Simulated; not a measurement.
# MgSe (model structure): what the settings do to the optical spectrum

Aim: to see which settings the spectrum of MgSe (model structure) depends on, and what each costs. The cell was made here by substitution or stacking, whether or not such a phase is known.

Program: an electronic-structure code. Level of theory: DFT, PBE, plane-wave PAW, default files, scalar-relativistic, independent-particle optical response without local fields. Results are calculated unless marked as measured.

## Step 1: Set-up

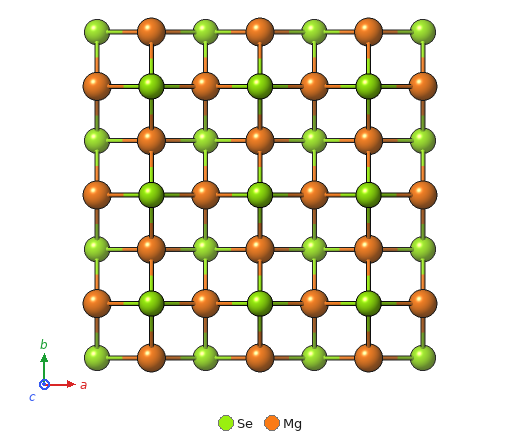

The cell as given, from above (selenium green, magnesium orange). 3×3×1 cells are drawn. Some periodic images of atoms are drawn too.

The cell holds 4 atoms: 2 Se and 2 Mg. Cell: a = 4.398 Å, b = 4.398 Å, c = 30.203 Å, α = 90.0°, β = 90.0°, γ = 90.0°. All Zn replaced by Mg in a single layer of ZnSe. Vacuum lies along c. The height across the vacuum is the one that the program set for its solve, not the one typed.

## Step 2: Relaxation

Spectra hang on bond lengths, so the cell is first brought to its minimum.

This step: DFT, PBE, plane-wave PAW, default files, scalar-relativistic, relaxation.

input.yaml reads:

```yaml
crystal:
  lattice:
    - [4.39795698, 0.0, 0.0]
    - [0.0, 4.39795698, 0.0]
    - [0.0, 0.0, 18.9900116]
  atoms:
    - { symbol: Se, position: [0.0, 0.0, 0.41571124] }
    - { symbol: Se, position: [0.5, 0.5, 0.58428876] }
    - { symbol: Mg, position: [0.0, 0.5, 0.5] }
    - { symbol: Mg, position: [0.5, 0.0, 0.5] }
  periodic: [true, true, false]
kpoints:
  mp_grid: { grid: [6, 6, 1] }
scf:
  occupations: { method: fermi_dirac, width: 0.05 }
hamiltonian:
  xc: pbe
  pseudopotentials: { kind: paw }
output:
  forces: true
  stress: true
relax:
  f_tol: 0.02
  max_steps: 50
  cell: {}
```

Launch:

```sh
$ dft run input.yaml --threads 4 --pin off --max-ram 8192MiB --backend cpu --events-out ev --progress --plain --runs-dir out
```

Numbers of over 12 decimals in the logs are rounded to 6 here.

The program printed:

```text
[...]
F+E_penalty+E_count = -14790.23436974 eV   max|allowed force component| = 1.442e-2 eV/Å   (the final SCF, on the basis selected at the relaxed cell)
  cell:  # Å, volume = 617.2691 Å³
    - [4.520800, 0.0, 0.0]
    - [0.0, 4.520800, 0.0]
    - [0.0, 0.0, 30.202578]
  atoms:
    - { symbol: Se, position: [0, 0, 0.270457] }
    - { symbol: Se, position: [0.5, 0.5, 0.358298] }
    - { symbol: Mg, position: [0, 0.5, 0.314377] }
    - { symbol: Mg, position: [0.5, 0, 0.314377] }
[key lines of the parts left out:]
SCF converged after 7 iterations
Free energy (F): -14790.234370 eV
Fermi energy:    -4.827686 eV
P = ½ c Tr σ = 0.0230 N/m
```

Run time: 15 s. Hardware: 4 threads of Intel Xeon Platinum 8488C (Sapphire Rapids), shared host; peak memory 1.1 GiB; 35 s of CPU time.

With the open boundary the program solves in a cell lengthened to 30.2 Å along the normal; volumes below are of that cell.

Relaxation path:

```
step  energy less that of the first step (eV)  largest force component (eV/Å)  volume (Å³)
   1                                   0.0000                          1.2432       584.18
   2                                  -0.2633                          0.0937       585.46
   3                                  -0.2859                          0.0308       598.81
   4                                  -0.2976                          0.0144       617.27
  5*                                  -0.2978                          0.0144       617.27
```

Relaxation steps marked * repeat the geometry before them on a plane-wave basis chosen anew for their cell, so energy and pressure can jump there.

The run keeps the 16 symmetry operations that it works with, so distortions that break them were not tested.

```
cell as run  before  after  change
      a (Å)   4.398  4.521  +2.8 %
      b (Å)   4.398  4.521  +2.8 %
```

The atoms that moved most (Å, along periodic axes as changes of fractional coordinates times the final cell, across vacuum about the mean position):

```
atom     dx     dy      dz  length
 Se1  0.000  0.000   0.274   0.274
 Se2  0.000  0.000  -0.274   0.274
```

Final coordinates:

```xyz
4
Lattice="4.5208 0.0000 0.0000 0.0000 4.5208 0.0000 0.0000 0.0000 30.2026" Properties=species:S:1:pos:R:3
Se    0.0000    0.0000    8.1685
Se    2.2604    2.2604   10.8215
Mg    0.0000    2.2604    9.4950
Mg    2.2604    0.0000    9.4950
```

The relaxation ends with a largest force component of 0.014 eV/Å.

## Step 3: Spectrum

With the density converged, the vertical transitions are summed over the zone.

This step: DFT, PBE, plane-wave PAW, default files, scalar-relativistic, independent-particle optical response without local fields.

input.yaml reads:

```yaml
crystal:
  lattice:
    - [4.5207997666, 0.0, 0.0]
    - [0.0, 4.5207997666, 0.0]
    - [0.0, 0.0, 17.65]
  atoms:
    - { symbol: Se, position: [0.0, 0.0, 0.4248437675] }
    - { symbol: Se, position: [0.5, 0.5, 0.5751562325] }
    - { symbol: Mg, position: [0.0, 0.5, 0.5] }
    - { symbol: Mg, position: [0.5, 0.0, 0.5] }
kpoints:
  mp_grid: { grid: [6, 6, 1] }
scf:
  occupations: { method: fixed }
hamiltonian:
  xc: pbe
  pseudopotentials: { kind: paw }
output:
  optics:
    e_range: [0, 12]
    de: 0.05
    sigma: 0.1
    nscf_kmesh: { grid: [10, 10, 1] }
    bands: { spectra_wanted_up_to: 12 }
```

The program printed:

```text
[...]
Crystal: 4 atoms, lattice volume = 360.724 Å³
Basis set: ecut = 420 eV, 7059 PW (Γ)
Bands: 32, of which v1, the nominal top of the filled ones, is band 26 counted from 1 (25 counted from 0)
[...]
k-points: 10 of 36
[...]
SCF 1 converged in 9 iterations: F = -14790.234374 eV  dr2 = 7.90e-12
[...]
SCF converged after 9 iterations
Free energy (F): -14790.234374 eV
[...]
Fermi energy:    -3.464963 eV
[...]
(head of the table of spectra)
# eps_inf(xx yy zz) = 2.264963 2.264963 2.023636
# eps_inf_bands = all
# eps_inf_summed_bands(xx yy zz) = 2.247208 2.247208 2.004594
# eps_inf_completed(xx yy zz) = 2.264963 2.264963 2.023636
# k_sum = mesh_cells
# eps2_relative_error = 0.0005
# eps_inf_relative_error = 0.0040
# f_sum_n_eff(xx yy zz) = 16.014566 16.014566 15.817051 of n_electrons = 52.000000
# f_sum_n_eff_momentum_only(xx yy zz) = 15.596539 15.596539 15.402827
# n_bands = 69
# n_bands_set_by = photon_energy
# valid_up_to_ev = 16.494988
# evaluated_top_ev = 92.700000
# all_electron_strengths = true
# band_completion = completed
# lanczos_steps = 9
# wanted_up_to_ev = 12.000000
# change_inside_cells = 0.0012 (estimated)
```

It took 19 s on 4 threads; peak memory 1.4 GiB; 70 s of CPU time.

Numbers from this step:

| Property | Result |
| --- | --- |
| static polarisability along x | 1.777 Å |
| onset (0.5 % absorbance, or the direct gap if higher) | 3.622 eV |
| strongest absorbance peak | 5.555 eV |
| peak absorbance | 21.07 % |
| least direct gap on the mesh | 3.622 eV |
| bands summed | 69 |
| spectra valid up to | 16.49 eV |
| program's estimate of the k-sum error in Im epsilon | 0.05 % |
| electrons in the f-sum | 16.01 |

The absorbance of the free sheet, E ∥ x or y by photon energy; read off at these points:

```
photon energy (eV)  absorbance of the free sheet, E ∥ x or y (%)
               3.0                                             0
               3.5                                         0.111
               4.0                                          2.66
               4.5                                          5.89
               5.0                                          6.93
               5.5                                          20.5
               6.0                                          10.3
               6.5                                          13.5
               7.0                                          15.3
               7.5                                          14.8
               8.0                                          8.23
               8.5                                          4.81
               9.0                                          2.59
               9.5                                          2.15
              10.0                                          2.28
              10.5                                          1.94
              11.0                                          2.06
              11.5                                          2.10
              12.0                                          2.04
```

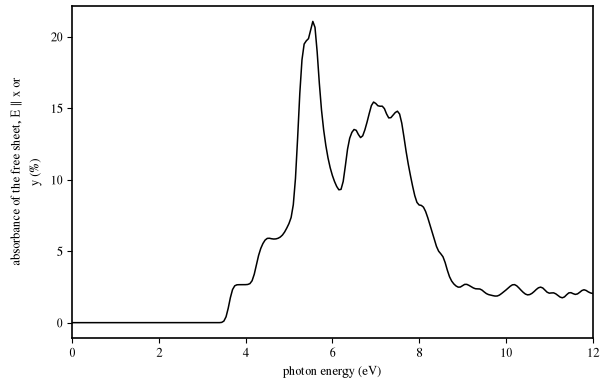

Absorbance of the free sheet, E ∥ x or y against photon energy.

The most distinct maxima of the absorbance of the free sheet, E ∥ x or y lie at 5.55 and 6.95 eV, the highest at 5.55 eV. 

## Step 4: Uniaxial strain, x +2.0 %

How does the response follow a deformation of the cell?

input.yaml, as its differences from that of step 3:

```diff
@@ -2,3 +2,3 @@
   lattice:
-    - [4.5207997666, 0.0, 0.0]
+    - [4.611215762, 0.0, 0.0]
     - [0.0, 4.5207997666, 0.0]
```

The program printed:

```text
[...]
Crystal: 4 atoms, lattice volume = 367.939 Å³
Basis set: ecut = 420 eV, 7207 PW (Γ)
Bands: 32, of which v1, the nominal top of the filled ones, is band 26 counted from 1 (25 counted from 0)
[...]
k-points: 16 of 36
[...]
SCF 1 converged in 9 iterations: F = -14790.223257 eV  dr2 = 8.72e-12
[...]
SCF converged after 9 iterations
Free energy (F): -14790.223257 eV
[...]
Fermi energy:    -3.492272 eV
[...]
(head of the table of spectra)
# eps_inf(xx yy zz) = 2.281652 2.260720 2.020520
# eps_inf_bands = all
# eps_inf_summed_bands(xx yy zz) = 2.264217 2.243390 2.001883
# eps_inf_completed(xx yy zz) = 2.281652 2.260720 2.020520
# k_sum = mesh_cells
# eps2_relative_error = 0.0014
# eps_inf_relative_error = 0.0040
# f_sum_n_eff(xx yy zz) = 16.031327 16.050036 15.828391 of n_electrons = 52.000000
# f_sum_n_eff_momentum_only(xx yy zz) = 15.606924 15.616212 15.408700
# n_bands = 70
# n_bands_set_by = photon_energy
# valid_up_to_ev = 16.506182
# evaluated_top_ev = 92.800000
# all_electron_strengths = true
# band_completion = completed
# lanczos_steps = 9
# wanted_up_to_ev = 12.000000
# change_inside_cells = 0.0017 (estimated)
```

Wall time 33 s (4 threads); peak memory 1.7 GiB; 2.2 min of CPU time.

Numbers from this step:

- static polarisability along x: 1.800 Å
- onset (0.5 % absorbance, or the direct gap if higher): 3.542 eV
- strongest absorbance peak: 5.458 eV
- peak absorbance: 20.68 %
- least direct gap on the mesh: 3.542 eV
- bands summed: 70
- spectra valid up to: 16.51 eV
- program's estimate of the k-sum error in Im epsilon: 0.14 %
- electrons in the f-sum: 16.03

The atoms keep their fractional positions in the strained cell; they aren't relaxed.

The static polarisability goes from 1.78 to 1.80 Å, the least direct gap goes from 3.62 to 3.54 eV, the onset goes from 3.62 to 3.54 eV and the strongest peak goes from 5.55 to 5.46 eV, at 1.8 times the base run's time.

## Step 5: Functional LDA

Another local or semilocal functional on the same cell shows how much of the result is the choice of functional.

This step: DFT, LDA, plane-wave PAW, default files, scalar-relativistic, independent-particle optical response without local fields.

input.yaml, as its differences from that of step 4:

```diff
@@ -2,3 +2,3 @@
   lattice:
-    - [4.611215762, 0.0, 0.0]
+    - [4.5207997666, 0.0, 0.0]
     - [0.0, 4.5207997666, 0.0]
@@ -15,3 +15,3 @@
 hamiltonian:
-  xc: pbe
+  xc: lda
   pseudopotentials: { kind: paw }
```

The program printed:

```text
[...]
Crystal: 4 atoms, lattice volume = 360.724 Å³
Basis set: ecut = 420 eV, 7059 PW (Γ)
Bands: 32, of which v1, the nominal top of the filled ones, is band 26 counted from 1 (25 counted from 0)
[...]
k-points: 10 of 36
[...]
SCF 1 converged in 9 iterations: F = -14573.840118 eV  dr2 = 4.29e-12
[...]
SCF converged after 9 iterations
Free energy (F): -14573.840118 eV
[...]
Fermi energy:    -3.674375 eV
[...]
(head of the table of spectra)
# eps_inf(xx yy zz) = 2.331210 2.331210 2.051237
# eps_inf_bands = all
# eps_inf_summed_bands(xx yy zz) = 2.312785 2.312785 2.031904
# eps_inf_completed(xx yy zz) = 2.331210 2.331210 2.051237
# k_sum = mesh_cells
# eps2_relative_error = 0.0005
# eps_inf_relative_error = 0.0040
# f_sum_n_eff(xx yy zz) = 15.972766 15.972766 15.786394 of n_electrons = 52.000000
# f_sum_n_eff_momentum_only(xx yy zz) = 15.572384 15.572384 15.387985
# n_bands = 68
# n_bands_set_by = photon_energy
# valid_up_to_ev = 16.322371
# evaluated_top_ev = 91.800000
# all_electron_strengths = true
# band_completion = completed
# lanczos_steps = 9
# wanted_up_to_ev = 12.000000
# change_inside_cells = 0.0013 (estimated)
```

Elapsed: 21 s, on 4 threads; peak memory 1.4 GiB.

This step gave:

```
static polarisability along x                         : 1.870 Å
onset (0.5 % absorbance, or the direct gap if higher) : 3.434 eV
strongest absorbance peak                             : 5.402 eV
peak absorbance                                       : 20.75 %
least direct gap on the mesh                          : 3.434 eV
bands summed                                          : 68
spectra valid up to                                   : 16.32 eV
program's estimate of the k-sum error in Im epsilon   : 0.05 %
electrons in the f-sum                                : 15.97
```

The runs together. Table of absorbance of the free sheet by photon energy; read off at these points:

```
photon energy (eV)  base run (%)  functional LDA (%)
              3.00             0                   0
              3.50         0.111                2.23
              4.00          2.66                3.07
              4.50          5.89                5.99
              5.00          6.93                10.8
              5.40          19.7                20.8
              5.50          20.5                18.9
              6.00          10.3                8.94
              6.50          13.5                13.2
              6.80          14.0                15.0
              7.00          15.3                14.8
              7.50          14.8                13.3
              8.00          8.23                7.40
              8.50          4.81                4.46
              9.00          2.59                2.01
              9.50          2.15                1.99
             10.00          2.28                2.10
             10.50          1.94                1.85
             11.00          2.06                2.04
             11.50          2.10                1.92
             12.00          2.04                1.85
```

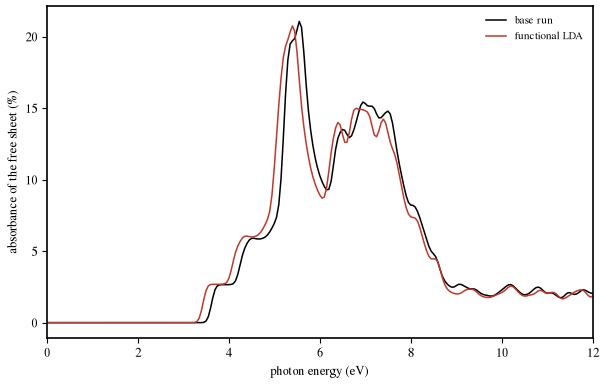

Absorbance of the free sheet, plotted against photon energy.

The static polarisability goes from 1.78 to 1.87 Å, the least direct gap goes from 3.62 to 3.43 eV, the onset goes from 3.62 to 3.43 eV and the strongest peak goes from 5.55 to 5.40 eV, at about the same cost.

## Step 6: Runs side by side

Times are for 4 threads of Intel Xeon Platinum 8488C (Sapphire Rapids), shared host. Results by setting:

```
no.                        run  static polarisability along x (Å)  onset (0.5 % absorbance, or the direct gap if higher) (eV)  strongest absorbance peak (eV)  time  memory (GiB)
  1                   spectrum                              1.777                                                       3.622                           5.555  19 s           1.4
  2  uniaxial strain, x +2.0 %                              1.800                                                       3.542                           5.458  33 s           1.7
  3             functional LDA                              1.870                                                       3.434                           5.402  21 s           1.4
```

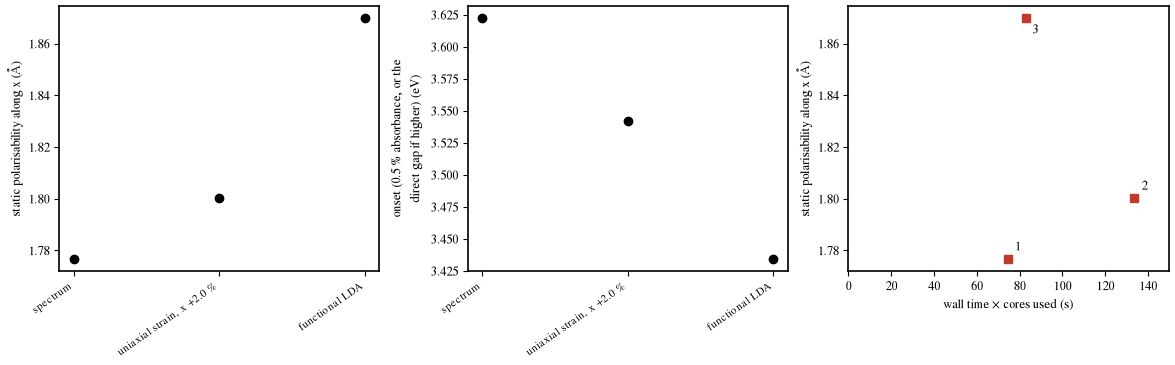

The series as plots; the last panel sets the first result against cost, with the runs numbered as in the table.

## Step 7: Results

```json
{
  "static polarisability along x": "1.78 Å",
  "onset (0.5 % absorbance, or the direct gap if higher)": "3.62 eV",
  "strongest absorbance peak": "5.55 eV",
  "peak absorbance": "21.1 %"
}
```

In words: The static polarisability moves most in “functional LDA” (+5 %) and “uniaxial strain, x +2.0 %” (+1 %). Lines 0.1 eV wide carry a tail of absorption under the direct gap, past the threshold already at 3.56 eV. Across the runs of step 6 the static polarisability along x runs from 1.78 Å (spectrum) to 1.87 Å (functional LDA), while the wall time spans a factor of 1.8. Excitons and phonon-assisted transitions are missing, and so are local fields; PBE gaps are as a rule too small, which pulls the onset down and the polarisability up. In the base run ε includes the program's bounded estimate of what the bands above those summed add. In the base run the cell is 17.6 Å high, and the in-plane polarisability is (ε − 1) times that height over 4π; a run in another cell uses its own height.

[Logs are printed without paths, hosts, clocks, repeated set-up lines and the standing remarks that a program may print on its own settings, such as how far it seeks lower states.]

[Hosts, paths, dates, database ids (printed as entryN), source tags and the programs' standing remarks are cut or masked in the printed files.]
